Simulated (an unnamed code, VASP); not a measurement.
## Cross-check of LiF (Griceite) between VASP and the unnamed code

One calculation is typed for both programs; each brings its own data sets and cutoff. How far apart do they land? The cell is a member of a volume series, scaled by 1.04 from a relaxed one, so a pressure remains.

Calculated with the unnamed code; plane waves, with VASP 6.6.1 beside it; single point at PBEsol.

## Step 1: Starting point

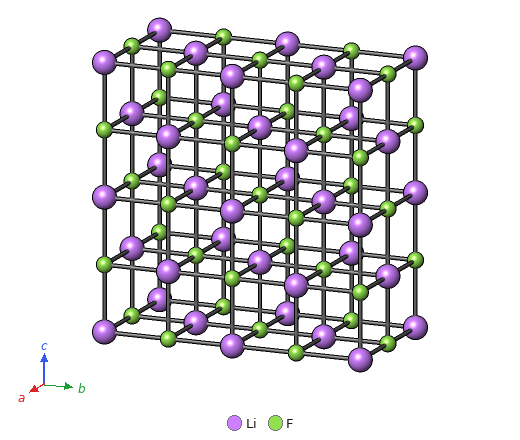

The cell as given, slightly off an axis (lithium purple, fluorine green). 1×2×2 cells are drawn. This picture shows the conventional cell, with its axes. Some periodic images of atoms are drawn too.

Coordinates:

```xyz
2
Lattice="0.0000 2.0240 2.0240 2.0240 0.0000 2.0240 2.0240 2.0240 0.0000" Properties=species:S:1:pos:R:3 pbc="T T T"
Li    0.0000    0.0000    0.0000
F     2.0240    2.0240    2.0240
```

## Step 2: VASP: single point, PBEsol

With cell and atoms fixed, the geometry can't cause a difference; cores, projectors, grids and the points listed under the comparison can.

Lines of VASP's logs that name or quote its potential files are left out.

The input asks for a relaxation, which ended at its first step since no free force or stress exceeded the threshold; so it serves as a single point.

Input file INCAR:

```
SYSTEM = LiF
PREC = Accurate
ENCUT = 650
EDIFF = 1E-08
NELM = 100
ISMEAR = 0
SIGMA = 0.05
LREAL = .FALSE.
ALGO = Normal
GGA = PS
NBANDS = 11
LORBIT = 11
LWAVE = .FALSE.
LCHARG = .FALSE.
KPAR = 16
IBRION = 2
NSW = 30
ISIF = 4
EDIFFG = -0.002
```

Input file POSCAR:

```
LiF
1.0
    0.0000000000      2.0239619018      2.0239619018
    2.0239619018      0.0000000000      2.0239619018
    2.0239619018      2.0239619018      0.0000000000
Li F
1 1
Direct
    0.0000000000      0.0000000000      0.0000000000
    0.5000000000      0.5000000000      0.5000000000
```

Input file KPOINTS:

```
Automatic mesh
0
Gamma
14 14 14
0 0 0
```

The projector-augmented-wave data sets are Li_sv and F (PBE family, release 64).

Command:

```console
mpirun -np 16 vasp_std
```

Numbers of over 12 decimals in the logs are rounded to 6 here.

What it wrote:

```text
[banner, memory and clock lines left out]
running   16 mpi-ranks, on    1 nodes
 distrk:  each k-point on    1 cores,   16 groups
 distr:  one band on    1 cores,    1 groups

 POSCAR found type information on POSCAR LiF
 POSCAR found :  2 types and       2 ions
|                                                                             |
|           W    W    AA    RRRRR   N    N  II  N    N   GGGG   !!!           |
|           W    W   A  A   R    R  NN   N  II  NN   N  G    G  !!!           |
|           W    W  A    A  R    R  N N  N  II  N N  N  G       !!!           |
|           W WW W  AAAAAA  RRRRR   N  N N  II  N  N N  G  GGG   !            |
|           WW  WW  A    A  R   R   N   NN  II  N   NN  G    G                |
|           W    W  A    A  R    R  N    N  II  N    N   GGGG   !!!           |
|                                                                             |
|     For optimal performance we recommend to set                             |
|       NCORE = 2 up to number-of-cores-per-socket                            |
|     NCORE specifies how many cores store one orbital (NPAR=cpu/NCORE).      |
|     This setting can greatly improve the performance of VASP for DFT.       |
|     The default, NCORE=1 might be grossly inefficient on modern             |
|     multi-core architectures or massively parallel machines. Do your        |
|     Unfortunately you need to use the default for GW and RPA                |
|     calculations (for HF NCORE is supported but not extensively tested      |
|     yet).                                                                   |
|                                                                             |

|                                                                             |
|               ----> ADVICE to this user running VASP <----                  |
|                                                                             |
|     You enforced a specific xc type in the INCAR file but a different       |
|     [... a line on the potential file left out ...]
|     I HOPE YOU KNOW WHAT YOU ARE DOING!                                     |
|                                                                             |

 LDA part: xc-table for (Slater+PW92), standard interpolation
 POSCAR, INCAR and KPOINTS ok, starting setup
 FFT: planning ... GRIDC
 FFT: planning ... GRID_SOFT
 FFT: planning ... GRID
 WAVECAR not read
 entering main loop
       N       E                     dE             d eps       ncg     rms          rms(c)
DAV:   1     0.373453552504E+02    0.37345E+02   -0.60576E+03  2312   0.107E+03
DAV:   2    -0.886642677666E+01   -0.46212E+02   -0.44902E+02  2628   0.213E+02
DAV:   3    -0.102615922528E+02   -0.13952E+01   -0.13902E+01  2921   0.332E+01
DAV:   4    -0.102788371728E+02   -0.17245E-01   -0.17243E-01  2772   0.407E+00
DAV:   5    -0.102790543864E+02   -0.21721E-03   -0.21721E-03  3045   0.323E-01    0.406E+00
DAV:   6    -0.985453109658E+01    0.42452E+00   -0.20950E+00  2618   0.952E+00    0.143E+00
DAV:   7    -0.985233734414E+01    0.21938E-02   -0.16532E-02  3219   0.125E+00    0.851E-01
DAV:   8    -0.985450535421E+01   -0.21680E-02   -0.12724E-02  3122   0.137E+00    0.108E-01
DAV:   9    -0.985453149285E+01   -0.26139E-04   -0.10671E-03  2720   0.315E-01    0.442E-02
DAV:  10    -0.985458429589E+01   -0.52803E-04   -0.11314E-04  2560   0.875E-02    0.910E-03
DAV:  11    -0.985458509769E+01   -0.80180E-06   -0.39279E-06  3187   0.217E-02    0.181E-03
DAV:  12    -0.985458509545E+01    0.22454E-08   -0.64162E-07  2635   0.780E-03    0.121E-03
DAV:  13    -0.985458512180E+01   -0.26351E-07   -0.98442E-08  2757   0.273E-03    0.155E-04
DAV:  14    -0.985458512421E+01   -0.24131E-08   -0.17591E-09  1721   0.475E-04
   1 F= -.98545851E+01 E0= -.98545851E+01  d E =-.985459E+01
 curvature:   0.00 expect dE= 0.000E+00 dE for cont linesearch  0.000E+00
 trial: gam= 0.00000 g(F)=  0.705E-62 g(S)=  0.848E-34 ort = 0.000E+00 (trialstep = 0.100E+01)
 search vector abs. value=  0.100E-09
 reached required accuracy - stopping structural energy minimisation
```

OUTCAR, selected parts (step 2):

```text
ion  position               nearest neighbor table
   1  0.000  0.000  0.000-   2 2.02   2 2.02   2 2.02   2 2.02   2 2.02   2 2.02
   2  0.500  0.500  0.500-   1 2.02   1 2.02   1 2.02   1 2.02   1 2.02   1 2.02

  LATTYP: Found a face centered cubic cell.
 ALAT       =     4.0479238036

 Subroutine GETGRP returns: Found 48 space group operations
 (whereof 48 operations were pure point group operations)

The static configuration has the point symmetry O_h .

 Found    104 irreducible k-points:

   k-points           NKPTS =    104   k-points in BZ     NKDIM =    104   number of bands    NBANDS=     11

   dimension x,y,z NGX =    24 NGY =   24 NGZ =   24
   dimension x,y,z NGXF=    48 NGYF=   48 NGZF=   48

   ENCUT  =  650.0 eV  47.77 Ry    6.91 a.u.   5.95  5.95  5.95*2*pi/ulx,y,z

   NELECT =      10.0000    total number of electrons

 k-points in reciprocal lattice and weights: Automatic mesh
   0.00000000  0.00000000  0.00000000       0.000
   0.07142857  0.00000000  0.00000000       0.003
   0.14285714  0.00000000  0.00000000       0.003
   0.21428571  0.00000000  0.00000000       0.003
   0.28571429  0.00000000  0.00000000       0.003
   0.35714286  0.00000000  0.00000000       0.003
   0.42857143  0.00000000  0.00000000       0.003
   0.50000000  0.00000000  0.00000000       0.001
   0.07142857  0.07142857  0.00000000       0.002
[...]
-0.28571429  0.42857143  0.21428571       0.009
  -0.28571429  0.50000000  0.21428571       0.004

 average (electrostatic) potential at core
       1 -60.6927       2 -76.7542

 E-fermi :  -0.7698

 k-point     1 :       0.0000    0.0000    0.0000
  band No.  band energies     occupation
      1     -41.4341      2.00000
      2     -21.0246      2.00000
      3      -1.2018      2.00000
      4      -1.2018      2.00000
      5      -1.2018      2.00000
      6       7.5853      0.00000
      7      22.4429      0.00000
      8      22.4429      0.00000
      9      22.4431      0.00000
     10      22.7683      0.00000
    ...

 k-point     2 :       0.0714    0.0000    0.0000
  band No.  band energies     occupation
      1     -41.4311      2.00000
      2     -21.0048      2.00000
      3      -1.3543      2.00000
      4      -1.2138      2.00000
      5      -1.2138      2.00000
      6       7.7408      0.00000
      7      20.5753      0.00000
      8      21.6138      0.00000
      9      21.6138      0.00000
     10      23.4796      0.00000
    ...

 k-point     3 :       0.1429    0.0000    0.0000
  band No.  band energies     occupation
      1     -41.4228      2.00000
      2     -20.9484      2.00000
      3      -1.7579      2.00000
      4      -1.2467      2.00000
      5      -1.2467      2.00000
      6       8.1423      0.00000
      7      18.5780      0.00000
      8      20.5543      0.00000
      9      20.5543      0.00000
     10      24.1842      0.00000
    ...

  Total       -0.2828541     -0.2828541     -0.2828541      0.0000000      0.0000000     -0.0000000
  in kB      -27.3297725    -27.3297725    -27.3297725      0.0000000      0.0000000     -0.0000000
  external PRESSURE =     -27.3297725 kB  Pullay stress =       0.0000000 kB

  energy-cutoff  :      650.00
  volume of cell :       16.58
      direct lattice vectors                 reciprocal lattice vectors
     0.000000000  2.023961902  2.023961902    -0.247040223  0.247040223  0.247040223
     2.023961902  0.000000000  2.023961902     0.247040223 -0.247040223  0.247040223
     2.023961902  2.023961902  0.000000000     0.247040223  0.247040223 -0.247040223

 POSITION                                       TOTAL-FORCE (eV/Angst)
 -----------------------------------------------------------------------------------
      0.00000      0.00000      0.00000         0.000000      0.000000     -0.000000
      2.02396      2.02396      2.02396        -0.000000     -0.000000      0.000000
 -----------------------------------------------------------------------------------
    total drift:                               -0.000000     -0.000000      0.000000

  FREE ENERGIE OF THE ION-ELECTRON SYSTEM (eV)
  ---------------------------------------------------
  free  energy   TOTEN  =        -9.8545851242 eV

  energy  without entropy=       -9.8545851242  energy(sigma->0) =       -9.85458512

 reached required accuracy - stopping structural energy minimisation

 total charge
# of ion       s       p       d       tot
------------------------------------------
    1        2.016   0.052   0.000   2.068
    2        1.721   4.395   0.000   6.116
--------------------------------------------------
tot          3.737   4.447   0.000   8.184

[... 3 further parts left out ...]
```

CONTCAR:

```
LiF
   1.00000000000000
     0.0000000000000000    2.0239619017999999    2.0239619017999999
     2.0239619017999999    0.0000000000000000    2.0239619017999999
     2.0239619017999999    2.0239619017999999    0.0000000000000000
  Li              F
     1     1
Direct
     0.0000000000000000    0.0000000000000000    0.0000000000000000
     0.5000000000000000    0.5000000000000000    0.5000000000000000
```

## Step 3: unnamed code: single point, PBEsol

The unnamed code runs on its default PAW (the set named soft_2) files.

The same cell, functional, mesh and smearing now go to the unnamed code, which takes its cutoff from its data sets.

Input file input.yaml:

```yaml
crystal:
  lattice:
    - [0.0, 2.0239619, 2.0239619]
    - [2.0239619, 0.0, 2.0239619]
    - [2.0239619, 2.0239619, 0.0]
  atoms:
    - { symbol: Li, position: [0.0, 0.0, 0.0] }
    - { symbol: F, position: [0.5, 0.5, 0.5] }
hamiltonian:
  xc: pbesol
  pseudopotentials: { kind: paw }
kpoints:
  mp_grid: { grid: [14, 14, 14] }
scf:
  occupations: { method: gaussian, width: 0.05 }
  n_extra_bands: 4
output:
  forces: true
  stress: true
  eigenvalues: true
```

Command:

```console
dft run input.yaml --threads 2 --pin off --max-ram 4608MiB --backend cpu --events-out ev --progress --plain --runs-dir out
```

What it wrote:

```text
scf.n_extra_bands = 4 over 5 filled bands (N_el = 10.0): the run solves 9 bands
Engine: dft, aarch64-unknown-linux-gnu
Pseudopotentials: kind: paw
Pseudopotential: Li, paw, valence charge 3, recommended cutoff 420 eV (normal), Li.paw
Pseudopotential: F, paw, valence charge 7, recommended cutoff 420 eV (normal), F.paw
Functional definition: PBEsol
  exchange = pbesol_x
  correlation = pbesol_c
Crystal: 2 atoms, lattice volume = 16.582 Å³
Basis set: ecut = 420 eV, 331 PW (Γ), exchange–correlation on 40×40×40 points (8 copies of the dense FFT grid, shifted against one another)
Bands: 9, of which v1, the nominal top of the filled ones, is band 5 counted from 1 (4 counted from 0)
Symmetry: 48 space group operations
Space group: Fm-3m (ITA 225), of the structure as read, at distance tolerance 2.6e-5 Å
k-points: 104 of 2744
Non-local potential: Li, projectors of the file, l = 0: 3, l = 1: 2, l = 2: 1
Non-local potential: F, projectors of the file, l = 0: 2, l = 1: 2, l = 2: 1
PAW form: soft (Blöchl's): semilocal exchange-correlation on the pseudo side does not see the compensation charge
PAW frozen core: F, regenerated for the run's functional, and the local potential with it (the file was generated under x = pbe(κ = 0.804, μ = 0.219515), c = pbe(β = 0.066725))
PAW one-centre angular grid: Li, 110 points (default); XC on 64 Gauss nodes
PAW one-centre angular grid: F, 110 points (default); XC on 64 Gauss nodes
Initial density: superposition of atomic densities (neutral atoms: chi_scale 0, normalization atom), corrected by the library's trained network
Initial wavefunctions: pseudopotential atomic-orbital guess
Functional: x = pbesol(κ = 0.804, μ = 0.123457), c = pbesol(β = 0.046)
SCF iter   1: F=—  HF=-1006.561149 eV  |F-HF|=—  |Δ(HF+E_count)|=         —  Δρ=1.39e-2  dr2=1.93e-2  ethr=1.77e-3  ⟨swp⟩=5.3  Hψ=5708  notcnv=0
preconditioner: auto → none  [insulator: Δε(μ)=8.641 eV  Ē_g=22.215 eV  σ=0.050 eV  W_gap=1.00  n_scr=0 (ndim 8)  ℏωp=25.8 eV  f_vac=0.000  D(μ)=0.00/eV (n_scr^D=0)  ε∞_Penn≈2.3]
SCF iter   2: F=—  HF=-1006.554100 eV  |F-HF|=—  |Δ(HF+E_count)|=   7.05e-3  Δρ=4.70e-3  dr2=1.69e-3  ethr=1.93e-4  ⟨swp⟩=2.8  Hψ=2564  notcnv=0
SCF iter   3: F=—  HF=-1006.553469 eV  |F-HF|=—  |Δ(HF+E_count)|=   6.30e-4  Δρ=7.55e-4  dr2=5.41e-5  ethr=1.69e-5  ⟨swp⟩=2.5  Hψ=1555  notcnv=0
SCF iter   4: F=—  HF=-1006.553451 eV  |F-HF|=—  |Δ(HF+E_count)|=   1.86e-5  Δρ=2.22e-4  dr2=3.13e-6  ethr=5.41e-7  ⟨swp⟩=2.0  Hψ=1442  notcnv=0
SCF iter   5: F=—  HF=-1006.553450 eV  |F-HF|=—  |Δ(HF+E_count)|=   6.80e-7  Δρ=3.58e-5  dr2=1.68e-7  ethr=3.13e-8  ⟨swp⟩=2.3  Hψ=1332  notcnv=0
SCF iter   6: F=-1006.553450 eV  HF=-1006.553450 eV  |F-HF|=2.13e-9  |Δ(HF+E_count)|=   2.40e-8  Δρ=5.24e-6  dr2=3.68e-9  ethr=1.00e-9  ⟨swp⟩=3.5  Hψ=3085  notcnv=0
SCF 1 converged in 6 iterations: F = -1006.553450 eV  dr2 = 3.68e-9
  greatest PAW one-centre occupation: 1.000 electrons in one spin orbital (limit 2), on the Li atom at site 0 (counted from 0), in its partial waves of l = 0
SCF converged after 6 iterations
Free energy (F): -1006.553450 eV
Harris-Foulkes:  -1006.553450 eV  (|F-HF|=2.13e-9)
Internal energy: -1006.553450 eV  (E = F + TS)
E sigma→0 (E₀):  -1006.553450 eV
Fermi energy:    5.180557 eV
--- Per-component energies (eV) ---
  E_band       = -118.225014
  E_kinetic    = 229.584342
  E_local      = -643.448210  (includes V_loc(G=0)·N_el)
  E_nonlocal   = 40.776465
  E_hartree    = 224.535410
  E_xc         = -90.226654
  E_vxc        = -116.484762  (∫ρ·V_xc dr)
  E_paw        = -213.431916  (= ΣΔE_a)
  E_vpaw       = -77.727557  (= ΣTr[D̂ρ^β])
  E_aug_tail   = 0.002176  (compensation charges beyond the density's cutoff)
  E_ewald      = -554.387505
  E_core_change = 0.042443  (= ΣΔE_core)
  E_smearing   = -0.000000  (= −TS)
  E_closure    = 0.000000  (closes the sum)
  Σ components = -1006.553450   (vs F -1006.553450, Δ=0.00e0)
--- Forces (eV/Å), atoms counted from 1 ---
  atom   1  Li    -0.00000000     0.00000000    -0.00000000
  atom   2  F      0.00000000    -0.00000000    -0.00000000
  max |Σ_I F_I| component: 2.28e-29 eV/Å
--- Stress (GPa, compression-positive) ---
       -2.031036       0.000000       0.000000
        0.000000      -2.031036      -0.000000
        0.000000       0.000000      -2.031036
  P = ⅓ Tr σ = -2.0310 GPa (-20.310 kbar)
--- Band table (eV; the first three rows and the last of 104) ---
  k-point 0: bands = ["-39.4587", "-19.0327", "0.7856", "0.7856", "0.7856", "9.5738", "24.4661", "24.4661", "24.4661"]
  k-point 1: bands = ["-39.4558", "-19.0130", "0.6337", "0.7738", "0.7738", "9.7299", "22.5740", "23.6236", "23.6236"]
  k-point 2: bands = ["-39.4475", "-18.9570", "0.2316", "0.7415", "0.7415", "10.1321", "20.5746", "22.5636", "22.5636"]
  k-point 103: bands = ["-39.3830", "-18.3696", "-1.4982", "-1.0558", "-0.0147", "15.4361", "15.6608", "17.9565", "19.7643"]
```

It took 1.1 s on 2 threads of Arm Neoverse N1, shared host; peak memory 0.25 GiB.

In the SCF lines HF is the Harris–Foulkes energy and dr2 the Hartree energy of the density residual, in eV; the loop may stop once dr2 is under the threshold and the program's other checks hold. Hψ counts applications of the Hamiltonian.

The run ends at a pressure of -2.03 GPa.

## Step 4: Differences

Known differences besides the PAW data sets themselves: the cutoff is 420 eV in the unnamed code and 650 eV in VASP; the unnamed code makes its cores anew for this functional, VASP keeps those of its PBE data sets; VASP leaves aspherical gradient terms in its spheres out (LASPH is not set), the unnamed code keeps them. Total energies have different zeros and are not compared.

Compared:

```csv
quantity,unnamed code,VASP,difference
pressure (GPa),-2.03,-2.73,+0.70
gap on the k mesh (eV),8.787,8.787,+0.001
```

The unnamed code's pressure holds a Pulay correction of 0.78 GPa; VASP's holds none.

## Step 5: What moves the difference

An all-electron run, which needs no data sets, serves as referee.

```
                              run  difference in gap on the k mesh (eV)
                         as above                                5.0e-4
The unnamed code's all-electron LAPW method                                -0.019
```

The further unnamed-code run took 6.9 s on 2 threads of Arm Neoverse N1, shared host.

## Step 6: unnamed code: single point, PBEsol

A single point gives forces, pressure and levels at one fixed geometry, so differences don't come from the geometry; what else differs is listed under the comparison. The cell compared in this pair holds 15.63 Å³, against 16.58 Å³ for the pair before.

The cell is a member of a volume series, scaled by 0.98 from a relaxed one, so a pressure remains.

input.yaml, the sections that differ from step 3:

```yaml
crystal:
  lattice:
    - [0.0, 1.9842661, 1.9842661]
    - [1.9842661, 0.0, 1.9842661]
    - [1.9842661, 1.9842661, 0.0]
  atoms:
    - { symbol: Li, position: [0.0, 0.0, 0.0] }
    - { symbol: F, position: [0.5, 0.5, 0.5] }
# hamiltonian, kpoints, scf, output: as in step 3
```

What it wrote:

```text
[...]
Crystal: 2 atoms, lattice volume = 15.625 Å³
Basis set: ecut = 420 eV, 307 PW (Γ), exchange–correlation on 40×40×40 points (8 copies of the dense FFT grid, shifted against one another)
Bands: 9, of which v1, the nominal top of the filled ones, is band 5 counted from 1 (4 counted from 0)
Symmetry: 48 space group operations
[...]
k-points: 104 of 2744
[...]
Free energy (F): -1006.553501 eV
[...]
Internal energy: -1006.553501 eV  (E = F + TS)
E sigma→0 (E₀):  -1006.553501 eV
Fermi energy:    5.931568 eV
[...]
--- Stress (GPa, compression-positive) ---
        2.259366      -0.000000      -0.000000
        0.000000       2.259366      -0.000000
       -0.000000      -0.000000       2.259366
  P = ⅓ Tr σ = 2.2594 GPa (22.594 kbar)
--- Band table (eV; the first three rows and the last of 104) ---
[...]
[key lines of the parts left out:]
SCF converged after 6 iterations
```

Wall time 1.1 s (2 threads); peak memory 0.25 GiB; 1.8 s of CPU time.

The run ends at a pressure of 2.26 GPa.

(Continued in part 2 of 2.)

[Lines on the potential files, build, host, timing and source positions are cut from VASP's logs without a mark.]

[Logs are printed without paths, hosts, clocks, repeated set-up lines and the standing remarks that a program may print on its own settings, such as how far it seeks lower states.]

[Hosts, paths, dates, database ids (printed as entryN), source tags and the programs' standing remarks are cut or masked in the printed files.]
